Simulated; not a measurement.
Run report: C, geometry relaxation (part 1 of 2)

System: C (2 atoms in the cell).
Method: DFT, LDA, plane waves, PAW, no spin polarisation.

The structure derives from an entry of the Crystallography Open Database. Some settings of this run were made unusual or wrong on purpose. Figures and captions count atoms from 1; the log counts them from 0 in places.

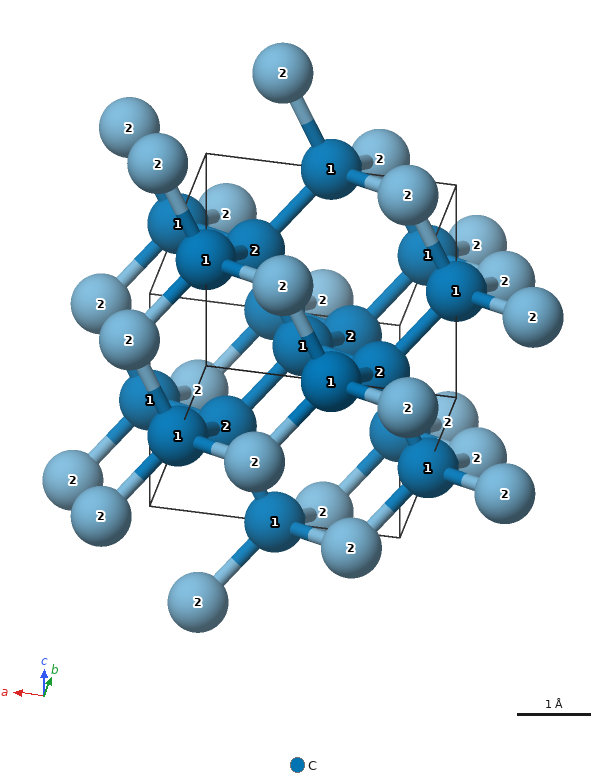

The input geometry (ball-and-stick view of the cell 4 times as large as that of the calculation, set on its symmetry axes, seen at an oblique angle; neighbours outside the cell are drawn fainter; atoms are numbered from 1 in the order of the input). Near neighbours in the crystal (not all of them lie inside the picture): C has 4 C at 1.52 Å.

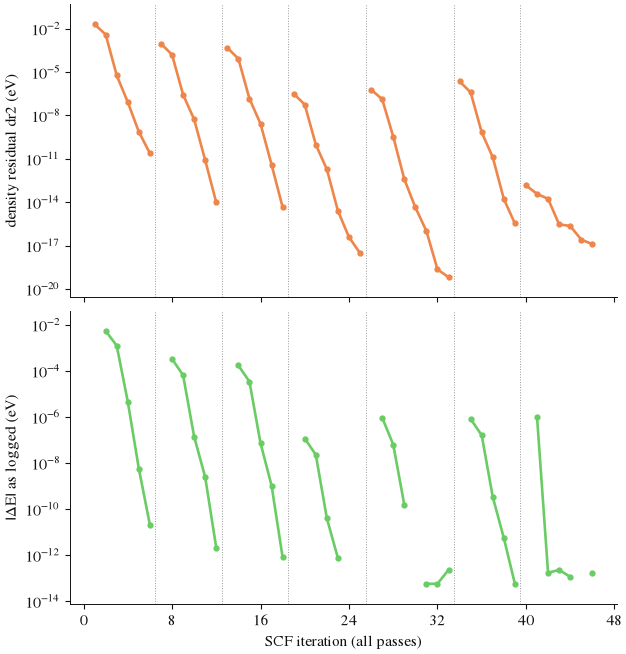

Convergence of the self-consistent field: density residual dr2 and size of the energy change against the SCF iteration. The dotted lines part the SCF passes of the relaxation: geometry steps, rejected trials and re-solves on a re-selected basis. The 7 passes take 6 to 8 iterations each, 46 in all.

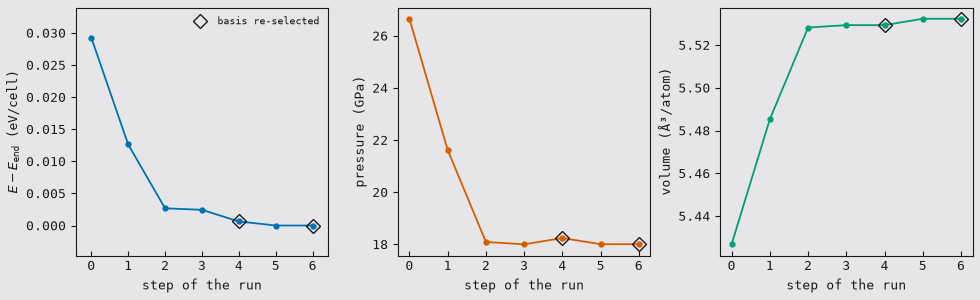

Progress of the relaxation, step by step (the first geometry is step 0 here and step 1 in the log).

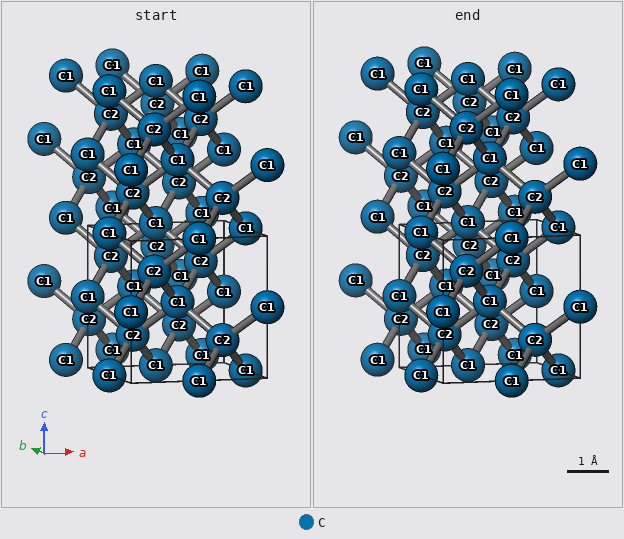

Before (left) and after (right) the relaxation, at one scale (ball-and-stick view of the cell 4 times as large as that of the calculation, set on its symmetry axes, repeated 1 × 2 × 2, seen slightly off an axis). The energy falls by 29.3 meV per cell of the calculation in 4 geometry steps. All forces vanish by symmetry, so only the cell relaxes. Pressure: 26.65 GPa at the start and 18.01 GPa at the end. The basis was re-selected once at an unchanged geometry, which shifts the energy a little without any move. No atom moves by more than 0.005 Å relative to the cell. The drawn cell changes as follows: a = b = c 3.515 → 3.537 Å (+0.6 %); the volume changes by +1.9 %. Among the contacts that change: C1–C2 1.522 → 1.532 Å. The space group stays Fd-3m (No. 227). The energy change given includes the shifts at the re-selections in mid-walk, which come without any move. A last SCF at the same geometry on a re-selected plane-wave basis shifts the energy by next to nothing (0.0 meV per cell of the calculation). (Atoms are counted from 1 in the order of the input.)

The input and output of the run follow.

The input
```yaml
crystal:
  lattice:
    - [0.0, 1.7573064923, 1.7573064923]
    - [1.7573064923, 0.0, 1.7573064923]
    - [1.7573064923, 1.7573064923, 0.0]
  atoms:
    - { symbol: C, position: [0.5, 0.5, 0.5] }
    - { symbol: C, position: [0.75, 0.75, 0.75] }
basis:
  ecutwfc: 420
kpoints:
  mp_grid: { grid: [12, 12, 12] }
hamiltonian:
  xc: lda
scf:
  occupations: { method: gaussian, width: 5.0 }
  max_iter: 60
output:
  forces: true
  eigenvalues: true
  stress: true
relax:
  adjacent_minimum: "off"
  f_tol: 0.001
  max_steps: 60
  cell: { stress_tol: 0.02, p_target: 18.0 }
```

Run as:
```bash
dft run input.yaml --threads 1 --pin off --max-ram 3072MiB --backend cpu --events-out ev --progress --plain --runs-dir out
```

The program's output
```
The last accepted step is kept in [file] (removed where the run ends without a failure and the disk answers)
band count auto-derived: 11 (N_el = 8.0; filled up to band 4; 8 by the electrons, moments and atoms)
Engine: dft, x86_64-unknown-linux-gnu
Pseudopotentials: kind: paw
Pseudopotential: C, paw, valence charge 4, recommended cutoff 420 eV (normal), C.paw
Functional definition: SPW92
  exchange = slater_x
  correlation = pw_c
Crystal: 2 atoms, lattice volume = 10.854 Å³
Basis set: ecut = 420 eV, 181 PW (Γ)
Bands: 11, of which v1, the nominal top of the filled ones, is band 4 counted from 1 (3 counted from 0)
Symmetry: 48 space group operations
Space group: Fd-3m (ITA 227), of the structure as read, at distance tolerance 2.2e-5 Å
k-points: 72 of 1728
Non-local potential: C, projectors of the file, l = 0: 2, l = 1: 2, l = 2: 1
PAW form: soft (Blöchl's): semilocal exchange-correlation on the pseudo side does not see the compensation charge
PAW frozen core: C, regenerated for the run's functional, and the local potential with it (the file was generated under x = pbe(κ = 0.804, μ = 0.2195149727645171), c = pbe(β = 0.06672455060314922))
PAW one-centre angular grid: C, 110 points (default); XC on 64 Gauss nodes
Initial density: superposition of atomic densities (neutral atoms: chi_scale 0, normalization atom), corrected by the library's trained network
Initial wavefunctions: pseudopotential atomic-orbital guess
Functional: x = slater, c = lda
SCF iter   1: F=—  HF=-486.641309 eV  |F-HF|=—  |Δ(HF+E_count)|=         —  Δρ=1.76e-2  dr2=1.97e-2  ethr=1.77e-3  ⟨swp⟩=4.0  Hψ=4231  notcnv=0
preconditioner: auto → none  [metal: Δε(μ)=4.222 eV  Ē_g=25.539 eV  σ=5.000 eV  W_gap=0.45  n_scr=0 (ndim 8)  ℏωp=31.9 eV  f_vac=0.000  D(μ)=0.21/eV (n_scr^D=0)]
SCF iter   2: F=—  HF=-486.635898 eV  |F-HF|=—  |Δ(HF+E_count)|=   5.41e-3  Δρ=8.01e-3  dr2=3.89e-3  ethr=2.46e-4  ⟨swp⟩=1.0  Hψ=1368  notcnv=0
SCF iter   3: F=—  HF=-486.634668 eV  |F-HF|=—  |Δ(HF+E_count)|=   1.23e-3  Δρ=3.63e-4  dr2=5.76e-6  ethr=4.87e-5  ⟨swp⟩=1.1  Hψ=801  notcnv=0
SCF iter   4: F=—  HF=-486.634664 eV  |F-HF|=—  |Δ(HF+E_count)|=   4.59e-6  Δρ=4.75e-5  dr2=8.21e-8  ethr=7.20e-8  ⟨swp⟩=2.1  Hψ=1264  notcnv=0
iter 5 did not close the SCF: its close was put off for the readings that it lacked (scf_convergence_deferred on its scf_iter line)
SCF iter   5: F=-486.634664 eV  HF=-486.634664 eV  |F-HF|=9.06e-11  |Δ(HF+E_count)|=   5.62e-9  Δρ=4.76e-6  dr2=7.27e-10  ethr=1.03e-9  ⟨swp⟩=2.4  Hψ=1180  notcnv=0
SCF iter   6: F=-486.634664 eV  HF=-486.634664 eV  |F-HF|=1.46e-11  |Δ(HF+E_count)|=  2.05e-11  Δρ=5.37e-7  dr2=2.36e-11  ethr=9.09e-12  ⟨swp⟩=1.0  Hψ=1937  notcnv=0
SCF 1 converged in 6 iterations: F = -486.634664 eV  dr2 = 2.36e-11
  greatest PAW one-centre occupation: 0.649 electrons in one spin orbital (limit 2), on the C atom at site 1 (counted from 0), in its partial waves of l = 0
relax step   1: F+E_penalty+E_count = -486.63466377 eV  Δ(F+E_penalty+E_count) = +0.000e0 eV  max|allowed force component| = 4.395e-17 eV/Å  Δτ_max = 0.0000 Å  P = +26.652 GPa  Ω = 10.854 Å³  (6 SCF iters, dr2 threshold 1.00e-7 eV, accepted)
Crystal: 2 atoms, lattice volume = 10.971 Å³
Initial density: handed on by an earlier stage of this run
Initial wavefunctions: those handed on with the density
iter 1 solved again at ethr=1.16e-5 eV; its pass at ethr=3.10e-3 eV (dr2=9.25e-4 eV) is discarded
SCF iter   1: F=—  HF=-486.651714 eV  |F-HF|=—  |Δ(HF+E_count)|=         —  Δρ=3.14e-3  dr2=9.10e-4  ethr=1.16e-5  ⟨swp⟩=1.0  Hψ=4435  notcnv=0
preconditioner: auto → none  [metal: Δε(μ)=4.247 eV  Ē_g=25.369 eV  σ=5.000 eV  W_gap=0.45  n_scr=0 (ndim 8)  ℏωp=31.7 eV  f_vac=0.000  D(μ)=0.21/eV (n_scr^D=0)]
SCF iter   2: F=—  HF=-486.651386 eV  |F-HF|=—  |Δ(HF+E_count)|=   3.28e-4  Δρ=1.28e-3  dr2=1.57e-4  ethr=1.14e-5  ⟨swp⟩=1.0  Hψ=792  notcnv=0
SCF iter   3: F=—  HF=-486.651321 eV  |F-HF|=—  |Δ(HF+E_count)|=   6.49e-5  Δρ=7.30e-5  dr2=2.72e-7  ethr=1.96e-6  ⟨swp⟩=2.0  Hψ=1057  notcnv=0
iter 4 did not close the SCF: its close was put off for the readings that it lacked (scf_convergence_deferred on its scf_iter line)
SCF iter   4: F=-486.651321 eV  HF=-486.651321 eV  |F-HF|=3.13e-9  |Δ(HF+E_count)|=   1.39e-7  Δρ=8.35e-6  dr2=5.27e-9  ethr=3.40e-9  ⟨swp⟩=2.3  Hψ=1317  notcnv=0
iter 5 did not close the SCF: its close was put off for the readings that it lacked (scf_convergence_deferred on its scf_iter line)
SCF iter   5: F=-486.651321 eV  HF=-486.651321 eV  |F-HF|=2.56e-12  |Δ(HF+E_count)|=   2.40e-9  Δρ=3.78e-7  dr2=7.86e-12  ethr=6.59e-11  ⟨swp⟩=2.0  Hψ=1086  notcnv=0
SCF iter   6: F=-486.651321 eV  HF=-486.651321 eV  |F-HF|=0.00e0  |Δ(HF+E_count)|=  2.05e-12  Δρ=1.25e-8  dr2=9.42e-15  ethr=1.00e-12  ⟨swp⟩=1.0  Hψ=1877  notcnv=0
SCF 2 converged in 6 iterations: F = -486.651321 eV  dr2 = 9.42e-15
  greatest PAW one-centre occupation: 0.647 electrons in one spin orbital (limit 2), on the C atom at site 1 (counted from 0), in its partial waves of l = 0
relax step   2: F+E_penalty+E_count = -486.65132144 eV  Δ(F+E_penalty+E_count) = -1.666e-2 eV  max|allowed force component| = 1.804e-16 eV/Å  Δτ_max = 0.0000 Å  P = +21.623 GPa  Ω = 10.971 Å³  energy of the carried Pulay correction = -9.503e-4 eV  (6 SCF iters, dr2 threshold 2.00e-7 eV, accepted)
Crystal: 2 atoms, lattice volume = 11.056 Å³
iter 1 solved again at ethr=6.02e-6 eV; its pass at ethr=3.10e-3 eV (dr2=4.82e-4 eV) is discarded
SCF iter   1: F=—  HF=-486.661469 eV  |F-HF|=—  |Δ(HF+E_count)|=         —  Δρ=2.25e-3  dr2=4.74e-4  ethr=6.02e-6  ⟨swp⟩=1.0  Hψ=4436  notcnv=0
preconditioner: auto → none  [metal: Δε(μ)=4.232 eV  Ē_g=25.235 eV  σ=5.000 eV  W_gap=0.45  n_scr=0 (ndim 8)  ℏωp=31.6 eV  f_vac=0.000  D(μ)=0.22/eV (n_scr^D=0)]
SCF iter   2: F=—  HF=-486.661299 eV  |F-HF|=—  |Δ(HF+E_count)|=   1.70e-4  Δρ=9.18e-4  dr2=8.20e-5  ethr=5.92e-6  ⟨swp⟩=1.0  Hψ=792  notcnv=0
SCF iter   3: F=—  HF=-486.661265 eV  |F-HF|=—  |Δ(HF+E_count)|=   3.39e-5  Δρ=5.24e-5  dr2=1.41e-7  ethr=1.02e-6  ⟨swp⟩=2.0  Hψ=1057  notcnv=0
iter 4 did not close the SCF: its close was put off for the readings that it lacked (scf_convergence_deferred on its scf_iter line)
SCF iter   4: F=-486.661265 eV  HF=-486.661265 eV  |F-HF|=1.57e-9  |Δ(HF+E_count)|=   7.29e-8  Δρ=5.88e-6  dr2=2.64e-9  ethr=1.76e-9  ⟨swp⟩=2.2  Hψ=1317  notcnv=0
iter 5 did not close the SCF: its close was put off for the readings that it lacked (scf_convergence_deferred on its scf_iter line)
SCF iter   5: F=-486.661265 eV  HF=-486.661265 eV  |F-HF|=1.14e-12  |Δ(HF+E_count)|=   1.04e-9  Δρ=2.66e-7  dr2=3.89e-12  ethr=3.30e-11  ⟨swp⟩=2.0  Hψ=1095  notcnv=0
SCF iter   6: F=-486.661265 eV  HF=-486.661265 eV  |F-HF|=5.68e-14  |Δ(HF+E_count)|=  7.96e-13  Δρ=8.61e-9  dr2=4.45e-15  ethr=1.00e-12  ⟨swp⟩=1.0  Hψ=1873  notcnv=0
SCF 3 converged in 6 iterations: F = -486.661265 eV  dr2 = 4.45e-15
  greatest PAW one-centre occupation: 0.646 electrons in one spin orbital (limit 2), on the C atom at site 1 (counted from 0), in its partial waves of l = 0
relax step   3: F+E_penalty+E_count = -486.66126468 eV  Δ(F+E_penalty+E_count) = -9.943e-3 eV  max|allowed force component| = 2.220e-16 eV/Å  Δτ_max = 0.0000 Å  P = +18.092 GPa  Ω = 11.056 Å³  energy of the carried Pulay correction = -1.641e-3 eV  (6 SCF iters, dr2 threshold 2.00e-7 eV, accepted)
Crystal: 2 atoms, lattice volume = 11.059 Å³
iter 1 solved again at ethr=4.07e-9 eV; its pass at ethr=3.10e-3 eV (dr2=3.25e-7 eV) is discarded
SCF iter   1: F=—  HF=-486.661501 eV  |F-HF|=—  |Δ(HF+E_count)|=         —  Δρ=5.86e-5  dr2=3.20e-7  ethr=4.07e-9  ⟨swp⟩=1.0  Hψ=4438  notcnv=0
preconditioner: auto → none  [metal: Δε(μ)=4.244 eV  Ē_g=25.234 eV  σ=5.000 eV  W_gap=0.45  n_scr=0 (ndim 8)  ℏωp=31.6 eV  f_vac=0.000  D(μ)=0.22/eV (n_scr^D=0)]
SCF iter   2: F=—  HF=-486.661500 eV  |F-HF|=—  |Δ(HF+E_count)|=   1.15e-7  Δρ=2.39e-5  dr2=5.53e-8  ethr=4.00e-9  ⟨swp⟩=1.0  Hψ=792  notcnv=0
iter 3 did not close the SCF: its close was put off for the readings that it lacked (scf_convergence_deferred on its scf_iter line)
SCF iter   3: F=-486.661500 eV  HF=-486.661500 eV  |F-HF|=4.68e-11  |Δ(HF+E_count)|=   2.28e-8  Δρ=1.36e-6  dr2=9.50e-11  ethr=6.92e-10  ⟨swp⟩=2.0  Hψ=1056  notcnv=0
iter 4 did not close the SCF: its close was put off for the readings that it lacked (scf_convergence_deferred on its scf_iter line)
SCF iter   4: F=-486.661500 eV  HF=-486.661500 eV  |F-HF|=9.09e-13  |Δ(HF+E_count)|=  3.94e-11  Δρ=1.55e-7  dr2=1.84e-12  ethr=1.19e-12  ⟨swp⟩=2.4  Hψ=1323  notcnv=0
iter 5 did not close the SCF: its close was put off for the readings that it lacked (scf_convergence_deferred on its scf_iter line)
SCF iter   5: F=-486.661500 eV  HF=-486.661500 eV  |F-HF|=0.00e0  |Δ(HF+E_count)|=  7.39e-13  Δρ=6.84e-9  dr2=2.49e-15  ethr=1.00e-12  ⟨swp⟩=1.0  Hψ=792  notcnv=0
iter 6 did not close the SCF: its close was put off for the readings that it lacked (scf_convergence_deferred on its scf_iter line)
SCF iter   6: F=-486.661500 eV  HF=-486.661500 eV  |F-HF|=5.68e-14  |Δ(HF+E_count)|=    0.00e0  Δρ=7.22e-10  dr2=3.79e-17  ethr=1.00e-12  ⟨swp⟩=1.0  Hψ=792  notcnv=0
SCF iter   7: F=-486.661500 eV  HF=-486.661500 eV  |F-HF|=1.71e-13  |Δ(HF+E_count)|=    0.00e0  Δρ=1.77e-10  dr2=2.96e-18  ethr=1.00e-12  ⟨swp⟩=1.0  Hψ=1872  notcnv=0
SCF 4 converged in 7 iterations: F = -486.661500 eV  dr2 = 2.96e-18
relax step   4: F+E_penalty+E_count = -486.66150045 eV  Δ(F+E_penalty+E_count) = -2.358e-4 eV  max|allowed force component| = 1.989e-16 eV/Å  Δτ_max = 0.0000 Å  P = +18.001 GPa  Ω = 11.059 Å³  energy of the carried Pulay correction = -1.659e-3 eV  (7 SCF iters, accepted)
Initial wavefunctions: pseudopotential atomic-orbital guess (no wavefunctions were taken with the density)
iter 1 solved again at ethr=4.14e-8 eV; its pass at ethr=3.10e-3 eV (dr2=3.31e-6 eV) is discarded
```

Cost: the run behind this (2 atoms in its input) needed 5.4 s of wall time on one thread of Intel Xeon Platinum 8259CL (Skylake/Cascade Lake), with a peak memory of 0.32 GiB. The host was shared, so the time is rough. The program was a development build.
